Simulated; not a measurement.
```
Na Hg
1.0
     7.32216    0.00000    0.00000
     0.00000    7.32216    0.00000
     0.00000    0.00000    7.32216
Na Hg
4 12
Cartesian
  0.0000 0.0000 0.0000
  3.6611 3.6611 0.0000
  3.6611 0.0000 3.6611
  0.0000 3.6611 3.6611
  1.8305 1.8305 1.8305
  5.4916 5.4916 1.8305
  5.4916 1.8305 5.4916
  1.8305 5.4916 5.4916
  5.4916 1.8305 1.8305
  1.8305 5.4916 1.8305
  1.8305 1.8305 5.4916
  5.4916 5.4916 5.4916
  3.6611 0.0000 0.0000
  0.0000 3.6611 0.0000
  0.0000 0.0000 3.6611
  3.6611 3.6611 3.6611
```

Space group Fm-3m. The cell comes from a database of computed structures, not from a measurement.

All numbers below come from DFT PBEsol, scalar-relativistic, plane waves, PAW.

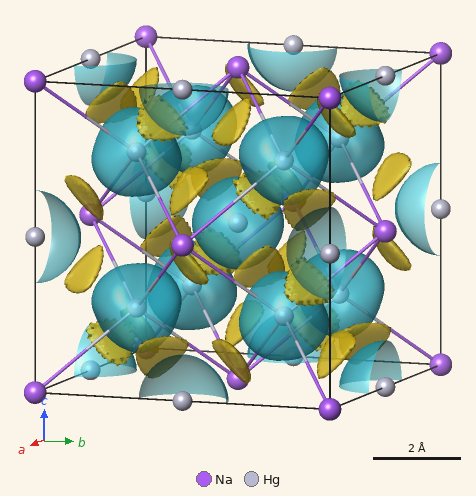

NaHg$_{3}$. Density of the crystal less the sum of free-atom densities: yellow surfaces at +0.015 and cyan ones at −0.015 e/Å³, in the conventional cell seen slightly off an axis (the regions close to the nuclei are left out). Cores are masked to 1.0 Å (Na) and 0.9 Å (Hg).

In a PAW calculation such maps are meaningful between the atoms, not at the nuclei.

Read the map: where is density gained and where lost?

Hg–Na (3.17 Å): Δρ is +0.006 e/Å³ at the midpoint. Hg–Hg (3.17 Å): Δρ is +0.018 e/Å³ at the midpoint. Over the whole cell, outside the masked cores, the largest gain, 0.018 e/Å³, lies 1.5 Å from a mercury nucleus, and the largest loss lies at the edge of the masked core of Hg. In all about 0.13 e an atom is rearranged against the free atoms. Bader charges: Na +0.81 and Hg −0.30 to −0.22 e. Among metals such charges hang on how the charge between the atoms is shared out.

Run time: 37 s on 1 thread of Arm Neoverse N1, on a shared host, peak memory 0.39 GiB.
